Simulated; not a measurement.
# Si_Zr (+1) in a 96-atom cell of ZrO2 (P2_1/c), part 2 of 2

How does the lattice of ZrO2 (P2_1/c) respond to Si_Zr at charge +1, and which states lie at the filling edge? The model is a cell of 96 host atoms with 1 Zr taken out and 1 Si put in.

Plane-wave PAW DFT, r2SCAN; relaxation and single points of a defect supercell at fixed charge in a uniform background.

So far: The starting structure; Relaxing the atoms, r2SCAN.

## (3) Levels and charges at this geometry

Level of this step: plane-wave PAW DFT, r2SCAN; single point of a charged defect supercell on the structure relaxed with r2SCAN; PAW set soft_1.

Defect states can disperse in a cell of this size, so the energy is taken again at a 2×2×2 shifted mesh, on the relaxed structure. This run also reports how far each state near the gap is spread, and the spin density at the nuclei.

The sampling is now a 2×2×2 shifted mesh.

The input, qp1_M1.point/input.yaml:

```yaml
crystal:
  checkpoint: "../qp1_M1.relax.run"
  host: checkpoint
total_charge: 1
basis:
  ecutwfc: 500
  xc_grid: 2
hamiltonian:
  xc: r2scan
  pseudopotentials: { kind: paw, paw: { folder: soft_1 } }
kpoints:
  mp_grid: { grid: [2, 2, 2], shift: [0.5, 0.5, 0.5] }
magnetization:
  spin_polarized: true
  initial_magnetization: 1
  spin_locking: { lock_magnetization: hard }
scf:
  occupations: { method: fermi_dirac, width: 0.01 }
  max_iter: 100
output:
  forces: true
  eigenvalues: true
  charged_corrections:
    epsilon: [[5.41, 0.0, 0.17], [0.0, 5.46, 0.0], [0.17, 0.0, 5.06]]
    static_epsilon: [[24.57, 0.0, 1.56], [0.0, 22.75, 0.0], [1.56, 0.0, 17.9]]
    defect_position: [0.638072, 0.521056, 0.60488]
  eigenstates: { localisation: true }
  populations: true
  efg: {}
checkpoint:
  read: "../qp1_M1.relax.run"
  write: "../qp1_M1.point.run"
  compress: false
  write_wavefunctions: false
  write_every: 100000
```

Started as:

```
$ dft run input.yaml --threads 8 --pin off --max-ram 15073MiB --backend cpu --events-out ev --progress --plain --runs-dir out
```

Numbers of over 12 decimals in the logs are rounded to 6 here.

Output:

```text
[...]
crystal.checkpoint: the structure is that of <dir>, a `relax` run, at its step 18: its result, under r2scan at a charge of 1 e; 96 atoms read, 0 with a starting moment; crystal.structure_sha256 for this input is
Zr: output.efg is read without spin–orbit coupling, which moves field gradients at and beside such atoms by some per cent and up to a factor of two; PAW files take it under magnetization.noncollinear and magnetization.spin_orbit
[...]
Crystal: 96 atoms, lattice volume = 1132.759 Å³
Basis set: ecut = 500 eV, 28759 PW (Γ), exchange–correlation on 160×160×160 points (8 copies of the dense FFT grid, shifted against one another)
Bands: 476, of which v1, the nominal top of the filled ones, is band 380 counted from 1 (379 counted from 0)
Symmetry: 1 space group operations
[...]
k-points: 4 of 8 (time reversal used)
[...]
Stability of the state it starts from, as read at its close in the collinear treatment: not read, because the mixer in use, unlike msr1, does not test its closes by its own steps (another_mixer); its run was given moments
Starting moments: Σ|m| = 1 μB on 96 of 96 sites; this step starts from the density that it was given
[...]
SCF iter   7: F=-167273.638636 eV  HF=-167273.638636 eV  |F-HF|=9.81e-9  |Δ(HF+E_count)|=   3.11e-8  Δρ=1.83e-6 (↑1.54e-6 ↓1.83e-6)  dr2=6.39e-8  dr2_τ=5.73e-10  dr2_m=8.69e-10  M=1.000 μB ∫|m|=1.188 μB  ethr=1.32e-11  ⟨swp⟩=4.9  Hψ=11207  notcnv=0
SCF 1 converged in 7 iterations: F = -167273.638636 eV  dr2 = 6.39e-8
[...]
this state was not tested for a lower state beside it, because the mixer in use, unlike msr1, does not test its closes by its own steps (another_mixer; see scf.mixing.algorithm and scf.lower_state_search)
SCF converged after 7 iterations
Magnetization: 1.0000 μB (380.0000 up, 379.0000 down)
Absolute magnetization: 1.1886 μB (∫|ρ↑−ρ↓|, with the PAW one-centre terms)
[...]
Per-site moments (μB) at R_I (Å): [(-0.00149615, 0.844744), (4.003429549389414e-5, 0.846521), (-4.698372960149303e-6, 0.845192), [... 93 left out ...]
Free energy (F): -167273.638636 eV
[...]
Internal energy: -167273.638636 eV  (E = F + TS)
E sigma→0 (E₀):  -167273.638636 eV
Fermi energy:    10.212822 (↑ 11.934155, ↓ 10.212657) eV
[...]
--- Forces (eV/Å), atoms counted from 1 ---
  atom   1  Zr    -0.00266959     0.00382619    -0.00304454
  atom   2  Zr    -0.00592245    -0.00031614     0.00332130
  [... 21 atoms left out ...]
  atom  24  O      0.00828901     0.00203879     0.00321340
  [... 33 atoms left out ...]
  atom  58  O      0.00276658    -0.00139480    -0.00339474
  [... 9 atoms left out ...]
  atom  68  O      0.00348659    -0.00684194     0.00687648
  [... 6 atoms left out ...]
  atom  75  Zr     0.01754573    -0.00105444     0.00227472
  [... 1 atom left out ...]
  atom  77  O     -0.00407284     0.00274119     0.00042638
  [... 10 atoms left out ...]
  atom  88  Si     0.00956802     0.01543770    -0.01411431
  [... 1 atom left out ...]
  atom  90  O     -0.01229811    -0.00755501    -0.00456008
  atom  91  O     -0.00594409    -0.00974829     0.00748233
  [... 1 atom left out ...]
  atom  93  O     -0.00676484    -0.00220104     0.00139043
  [... 3 atoms left out ...]
  max |Σ_I F_I| component: 7.07e-4 eV/Å
--- PAW observables at the nuclei: V_zz in 10²¹ V/m², potentials from the cell's mean, atoms counted from 1 ---
  atom   1  Zr V_zz =    +6.516063   η = 0.0781   by run symmetry: allowed
            electrostatic potential = -5924.372508 V   contact ρ = 508398.352805 e/Å³   contact ρ_s (e/Å³): all electrons -0.033258, valence -0.035440
  [... 44 lines on atoms farther from the defect left out ...]
  atom  24  O  V_zz =    +4.820813   η = 0.8991   by run symmetry: allowed
[...]
atom  58  O  V_zz =    +4.837611   η = 0.3562   by run symmetry: allowed
[...]
atom  68  O  V_zz =    +6.304022   η = 0.1685   by run symmetry: allowed
[...]
atom  75  Zr V_zz =    +7.750934   η = 0.5718   by run symmetry: allowed
[...]
atom  77  O  V_zz =    +3.355281   η = 0.6191   by run symmetry: allowed
[...]
atom  88  Si V_zz =    +1.607729   η = 0.6358   by run symmetry: allowed
[...]
atom  90  O  V_zz =   +15.978082   η = 0.8223   by run symmetry: allowed
[...]
atom  91  O  V_zz =    +5.078239   η = 0.3873   by run symmetry: allowed
[...]
atom  93  O  V_zz =    -2.735328   η = 0.0551   by run symmetry: allowed
[...]
F Makov-Payne    = n/a  (the rows are of the electrons' constant alone; dft place-levels tells what screens the charge)
[...]
--- Band table (eV; the first three rows and the last of 8) ---
[...]
[... further k-points left out ...]
--- Löwdin populations: 96 sites ---
  site symbol       q [e]    m [muB]
     0     Zr     10.4289    -0.0051
     1     Zr     10.4378    -0.0001
  [... 21 atoms left out ...]
    23      O      6.7042     0.1631
  [... 33 atoms left out ...]
    57      O      6.7461     0.0029
  [... 9 atoms left out ...]
    67      O      6.7677     0.0060
  [... 6 atoms left out ...]
    74     Zr     10.4159    -0.0018
  [... 1 atom left out ...]
    76      O      6.7135     0.0028
  [... 10 atoms left out ...]
    87     Si      2.4006    -0.0214
  [... 1 atom left out ...]
    89      O      6.5344     0.7098
    90      O      6.7702     0.0263
  [... 1 atom left out ...]
    92      O      6.6580     0.0860
  [... 3 atoms left out ...]
  spilling = 0.004304 (of n_electrons = 759.000000)
```

Run time: 4.9 min. Hardware: 8 threads of Arm Neoverse V2, shared host; peak memory 11 GiB; 38 min of CPU time.

The column dr2 measures how far the density is from self-consistency, as an energy; F and HF (Harris–Foulkes) agree once it is small.

Under r2SCAN at a 2×2×2 shifted mesh the largest force component on this structure is 0.02 eV/Å.

States next to the filling edge at the first k-point, on the run's own zero (eigenstates.tsv). The participation number counts the atoms that a state is spread over, of 96; bands count from 0.

```csv
spin,band,energy (eV),occupation,participation,largest share on,share
down,373,9.425,1.00,40.9,O11,0.06
down,374,9.493,1.00,48.6,O91,0.05
down,375,9.520,1.00,38.4,O18,0.06
down,376,9.614,1.00,28.3,O47,0.07
down,377,9.734,1.00,24.6,O93,0.13
down,378,9.816,1.00,16.2,O93,0.15
down,379,10.599,0.00,2.6,O90,0.60
down,380,14.070,0.00,48.7,Zr49,0.07
down,381,14.202,0.00,50.4,Zr15,0.05
down,382,14.283,0.00,48.7,Zr38,0.06
down,383,14.387,0.00,35.0,Zr38,0.10
up,374,9.420,1.00,41.2,O59,0.06
up,375,9.476,1.00,46.4,O84,0.05
up,376,9.511,1.00,39.0,O18,0.08
up,377,9.626,1.00,16.8,O93,0.20
up,378,9.646,1.00,27.9,O47,0.07
up,379,9.788,1.00,19.0,O95,0.12
up,380,14.069,0.00,48.5,Zr49,0.07
up,381,14.200,0.00,50.2,Zr15,0.05
up,382,14.275,0.00,44.5,Zr38,0.07
up,383,14.371,0.00,36.8,Zr38,0.09
up,384,14.430,0.00,50.9,Zr49,0.05
```

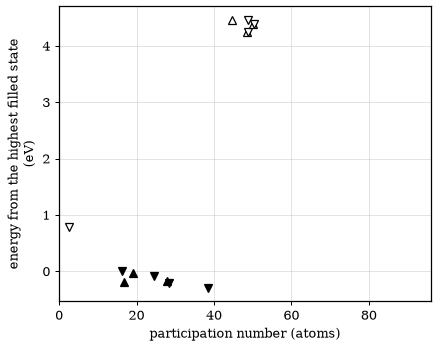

States next to the filling edge at the first k-point: energy against spread. Filled marks are occupied, open marks empty; triangles up and down are the spins.

Under r2SCAN at the first k-point of a 2×2×2 shifted mesh, the highest filled state is spin down, spread over 16 of 96 atoms, and the lowest empty one, 0.78 eV above it, is spin down, spread over 3 of 96 atoms.

Löwdin populations of the atoms near the centre, and their excess over far atoms of the same element, which can also hold differences between inequivalent host sites (the log counts sites from 0):

```csv
atom,distance from the centre (Å),electrons,excess
Si88,0.36,2.401,-
O90,1.58,6.534,-0.187
O68,1.73,6.768,0.046
O91,1.81,6.770,0.049
O24,1.90,6.704,-0.017
O77,2.04,6.713,-0.008
O58,2.15,6.746,0.025
O93,2.69,6.658,-0.064
```

The largest moments in the atoms' spheres: O90 0.58, O24 0.14, O93 0.08, O91 0.02, O89 0.02, O11 0.01 μB.

Contact couplings A = (2/3) μ0 ge μB gN μN ρs / (2S h), for each element's most abundant magnetic isotope:

```csv
atom,isotope,distance from the centre (Å),contact spin density (e/Å³),A (MHz)
O90,17O,1.58,0.760,-68.3
Si88,29Si,0.36,-0.191,25.1
O24,17O,1.90,0.279,-25.0
O93,17O,2.69,0.108,-9.7
Zr87,91Zr,3.50,-0.109,6.7
Zr38,91Zr,3.97,-0.0577,3.6
O89,17O,3.82,0.0304,-2.7
O77,17O,2.04,-0.0239,2.1
Zr1,91Zr,3.36,-0.0333,2.1
O11,17O,3.77,0.0182,-1.6
```

From the caveats of place-levels on the r2SCAN run of this state at a 2×2×2 shifted mesh, each cut to its opening words:

- charge +1 (1 μB): the far atoms show a dipole or second moment of the defect's charge, for which the correction takes or leaves out 0.216 eV: further moments aren't read, and [...]
- charge +1 (1 μB): its displacements don't fall off away from the defect: farther atoms stand 0.038 Å off the host's places
- charge +1 (1 μB): flagged: stability check not made

## (4) Outcome

```json
{"charge": "+1", "total moment": "1.00 μB, locked in the input", "energy gained in the first finished relaxation of this state as set up": "5.05 eV, from the randomly displaced start", "largest displacement from the ideal sites": "0.50 Å", "neighbours of Si88": "O 1.76, O 1.84, O 1.84, O 1.85, O 1.85, O 1.86 Å", "correction by place-levels, image charge and alignment (r2SCAN)": "-0.15 eV", "move of Si88 off its site": "0.36 Å", "highest filled state at the first k-point": "spin down, spread over 16 of 96 atoms", "lowest empty state at the first k-point": "0.78 eV above it, spin down, spread over 3 of 96 atoms", "largest moment in an atom's sphere": "0.58 μB on O90", "largest contact hyperfine coupling": "-68 MHz (17O, O90)"}
```

In words: At charge +1 the cell relaxes by 5.05 eV from its start (a figure that depends in part on that start) in its first finished relaxation; after the last one (r2SCAN) atoms stand up to 0.50 Å from the ideal sites; at the first k-point the highest filled state is spread over 16 of 96 atoms and the lowest empty one lies 0.78 eV above it. place-levels (r2SCAN) holds charge +1 at 1 μB, and puts (+1/0) at 0.08 eV above the valence top, with a gap of 4.16 eV. The energy fell by 5.053 eV from the randomly displaced start; against the sites as typed, O90 ends farthest off, by 0.50 Å, once the mean shift is taken out. Against a neutral run at the same places, place-levels reads the difference in charge as narrow (0.63 Å where it is widest against the cell, wide from 1.81 Å); the carrier so read can be that of either run. Keep in mind: r2SCAN makes the gap too small and tends to spread out bound carriers.

[Logs are printed without paths, hosts, clocks, repeated set-up lines and the standing remarks that a program may print on its own settings, such as how far it seeks lower states.]

[Hosts, paths, dates, database ids (printed as entryN), source tags and the programs' standing remarks are cut or masked in the printed files.]

[A defect's name tells the site on which it was built; relaxed atoms can leave that site.]

[For some hosts the program warned that the k-mesh of the response run may be too coarse for force constants and the static dielectric constant; such warnings are not shown here.]
